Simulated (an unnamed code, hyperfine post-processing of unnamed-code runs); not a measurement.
# 31P NMR of paramagnetic Na2CoP2O7, part 2 of 2

Aim: the shifts that the unpaired electrons of Co give to the NMR lines of 31P, 23Na and 17O in Na2CoP2O7 at 320 K.

DFT, PBEsol+U, plane-wave PAW, default files, collinear spin, scalar-relativistic.

So far: The structure; All moments parallel; Reversing single moments.

## (4) The ladder of functionals

Spin transfer to the ligands hangs on how far the functional delocalises the open shell, so other levels show how much the fields depend on it.

Contact fields (T) with all moments parallel; times on 4 threads of Arm Neoverse V1, shared host. Each level takes the cutoff that its files ask for.

| level | moment (μB) | time | P | Na | O(1) | O(2) | O(3) |
| --- | --- | --- | --- | --- | --- | --- | --- |
| PBEsol +U Co 3.3 eV | 6.00 | 48 s | 1.24 | 0.0119 | 3.01 | 0.104 | 0.665 |
| r2SCAN | 6.00 | 74 s | 1.22 | -0.00904 | 3.92 | 0.129 | 0.703 |
| PBEsol +U Co 5 eV | 6.00 | 42 s | 1.17 | 0.0126 | 2.69 | 0.0945 | 0.590 |

## (5) Scaling to the paramagnet

The shift is δ = B · g μB (S + 1) / (3 k_B (T − Θ)) with g = 2; at 320 K and Θ = 0 K one tesla gives 3499 ppm. The anisotropy is a sum over point dipoles on the Co ions, scaled alike; on atoms bound to Co, spin in their own p shell adds an anisotropy that this leaves out.

| site | nucleus | δ_iso (ppm) | with the calculated Θ | reduced anisotropy (ppm) | asymmetry |
| --- | --- | --- | --- | --- | --- |
| P | 31P | 4340 | 3840 | 886 | 0.39 |
| Na | 23Na | 42 | 37 | -405 | 0.32 |
| O(1) | 17O | 10500 | 9320 | 2460 | 0.09 |
| O(2) | 17O | 364 | 322 | 586 | 0.48 |
| O(3) | 17O | 2330 | 2060 | -339 | 0.00 |

The reduced anisotropy is δ_zz − δ_iso, with zz the principal value farthest from δ_iso. The Weiss constant adds its own doubt: exchange couplings from semilocal functionals with a U can miss even their sign, and a Θ lower by 100 K would lower every shift by 24 %.

31P MAS at 9.4 T (162.2 MHz), 20 kHz, 320 K; contact and dipolar shift alone, no orbital or quadrupolar part; lines under 1.5 % of the strongest are left out. Lines of the NMR spectrum (strongest = 100):

| position (ppm) | label | intensity |
| --- | --- | --- |
| 3603.4 | P -6 | 5.3 |
| 3726.7 | P -5 | 19 |
| 3850.0 | P -4 | 48 |
| 3973.4 | P -3 | 94 |
| 4096.7 | P -2 | 100 |
| 4220.0 | P -1 | 75 |
| 4343.4 | P centre | 47 |
| 4466.7 | P +1 | 51 |
| 4590.0 | P +2 | 36 |
| 4713.4 | P +3 | 36 |
| 4836.7 | P +4 | 43 |
| 4960.0 | P +5 | 41 |
| 5083.4 | P +6 | 25 |
| 5206.7 | P +7 | 12 |
| 5330.0 | P +8 | 4.2 |

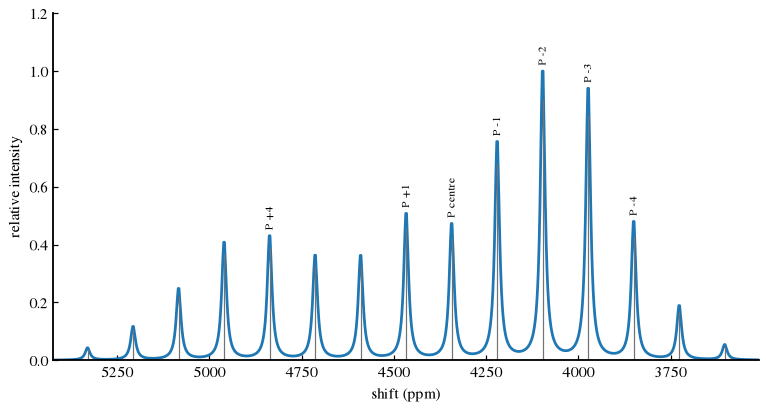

The NMR spectrum, broadened with Lorentzians of width 15 ppm; bars mark the lines.

23Na MAS at 9.4 T (105.9 MHz), 20 kHz, 320 K; contact and dipolar shift alone, no orbital or quadrupolar part; lines under 1.5 % of the strongest are left out. Lines of the NMR spectrum (strongest = 100):

| position (ppm) | label | intensity |
| --- | --- | --- |
| -524.8 | Na -3 | 2.0 |
| -336.0 | Na -2 | 14 |
| -147.1 | Na -1 | 28 |
| 41.7 | Na centre | 100 |
| 230.5 | Na +1 | 50 |
| 419.3 | Na +2 | 5.5 |

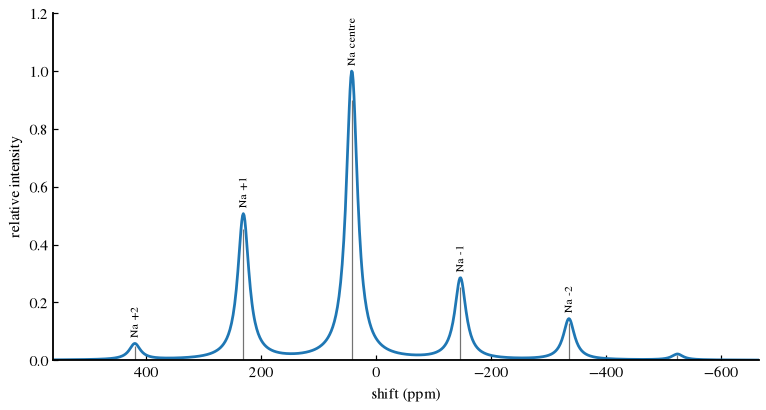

The NMR spectrum, broadened with Lorentzians of width 24 ppm; bars mark the lines.

## (6) A run that failed

One trial run was spoilt on purpose (a cutoff in the wrong unit).

The input, input.yaml:

```yaml
crystal:
  lattice:
    - [7.8709705, 0.0, 0.0]
    - [0.0, 7.8709705, 0.0]
    - [0.0, 0.0, 5.148493]
  atoms:
    - { symbol: Co, position: [0.5, 0.5, 0.0], spin: 3.0 }
    - { symbol: Co, position: [0.0, 0.0, 0.0], spin: 3.0 }
    - { symbol: P, position: [0.1379388708, 0.6379388708, 0.9314660196] }
    - { symbol: P, position: [0.6379388708, 0.8620611292, 0.0685339804] }
    - { symbol: P, position: [0.8620611292, 0.3620611292, 0.9314660196] }
    - { symbol: P, position: [0.3620611292, 0.1379388708, 0.0685339804] }
    - { symbol: Na, position: [0.3309173477, 0.8309173477, 0.5081489908] }
    - { symbol: Na, position: [0.8309173477, 0.6690826523, 0.4918510092] }
    - { symbol: Na, position: [0.6690826523, 0.1690826523, 0.5081489908] }
    - { symbol: Na, position: [0.1690826523, 0.3309173477, 0.4918510092] }
    - { symbol: O, position: [0.3038372456, 0.5799572119, 0.797115661] }
    - { symbol: O, position: [0.8038372456, 0.9200427881, 0.202884339] }
    - { symbol: O, position: [0.6961627544, 0.4200427881, 0.797115661] }
    - { symbol: O, position: [0.1961627544, 0.0799572119, 0.202884339] }
    - { symbol: O, position: [0.4200427881, 0.3038372456, 0.202884339] }
    - { symbol: O, position: [0.9200427881, 0.1961627544, 0.797115661] }
    - { symbol: O, position: [0.5799572119, 0.6961627544, 0.202884339] }
    - { symbol: O, position: [0.0799572119, 0.8038372456, 0.797115661] }
    - { symbol: O, position: [0.1385550045, 0.6385550045, 0.2233945794] }
    - { symbol: O, position: [0.6385550045, 0.8614449955, 0.7766054206] }
    - { symbol: O, position: [0.8614449955, 0.3614449955, 0.2233945794] }
    - { symbol: O, position: [0.3614449955, 0.1385550045, 0.7766054206] }
    - { symbol: O, position: [0.5, 0.0, 0.1813647962] }
    - { symbol: O, position: [0.0, 0.5, 0.8186352038] }
magnetization:
  spin_polarized: true
kpoints:
  mp_grid: { grid: [3, 3, 5] }
scf:
  lower_state_search: "off"
  occupations: { method: fermi_dirac, width: 0.02 }
  max_iter: 75
hamiltonian:
  xc: pbesol
  hubbard: [{ species: Co, l: d, u_eff: 3.3 }]
output:
  efg:
    contact_densities: true
    quadrupole_moments_barn: { Co: 0.42, Na: 0.104, O: -0.02558 }
  forces: true
basis:
  ecutwfc: "30 meV"
```

Run with:

```
$ dft run input.yaml --threads 4 --pin off --max-ram 16384MiB --backend cpu --events-out ev --progress --plain --runs-dir out
```

The program printed:

```text
Error: inconsistent input (basis.ecutwfc, kpoints): the smallest per-k basis holds n_pw = 0 plane waves (k-point 1, counted from 0 among those solved) but the deck needs at least 90 band(s) per channel, and no run solves more bands than the smallest per-k basis has plane waves; raise basis.ecutwfc until the smallest per-k basis, which caps the automatic band count, holds at least 90 plane waves
```

The job ended after 0.14 s (4 threads of Arm Neoverse V1, shared host; peak memory 0.098 GiB).

The program refused it. It gives no fields.

## (7) Results

```json
{
 "spin of Co": "1.50",
 "Weiss constant, mean field (rough, not used)": "-42 K",
 "31P contact shift at 320 K, Θ = 0 K": "4340 ppm",
 "23Na contact shift at 320 K, Θ = 0 K": "42 ppm",
 "17O contact shift at 320 K, Θ = 0 K": "10500, 364, 2330 ppm"
}
```

**Reading.** At 320 K the Co moments shift 31P on P by 4340 ppm, 23Na on Na by 42 ppm, 17O on O(1) by 10500 ppm, 17O on O(2) by 364 ppm and 17O on O(3) by 2330 ppm, scaled with a pure Curie law. No measured Weiss constant is at hand, and the one from single flips is too rough to scale with, so the shifts are given for a pure Curie law; each 30 K of Θ would move them by about 9 %. The calculated Θ of -42 K would multiply them by 0.88. Over the levels shown that keep the moment, the field at P runs from 1.17 T (PBEsol +U Co 5 eV) to 1.24 T (PBEsol +U Co 3.3 eV); among the sites in the table it changes sign at Na. On Na the levels differ even in sign, so neither size nor sign of that shift is settled. All this holds only well above the ordering temperature and the strongest exchange, neither of which is computed. The orbital (chemical) shift and the pseudocontact shift from g anisotropy are not included. The moment is taken as spin only; Co in this state can carry an orbital part, which raises the real effective moment. For anions bound to the magnetic ion the point-dipole anisotropy lacks the spin in their own p orbitals, and their lines are broad and relax fast. On O(2) total and valence fields differ by over a quarter of the total (by up to 0.51 times the total); that core part hangs on the functional and on the program's treatment of the cores, and where it exceeds the total neither size nor sign of the shift is settled. The dipole sum is for a spherical crystallite; bulk susceptibility, which broadens real lines, and quadrupolar couplings are left out.

[Logs are printed without paths, hosts, clocks, repeated set-up lines and the standing remarks that a program may print on its own settings, such as how far it seeks lower states.]

[Hosts, paths, dates, database ids (printed as entryN), source tags and the programs' standing remarks are cut or masked in the printed files.]
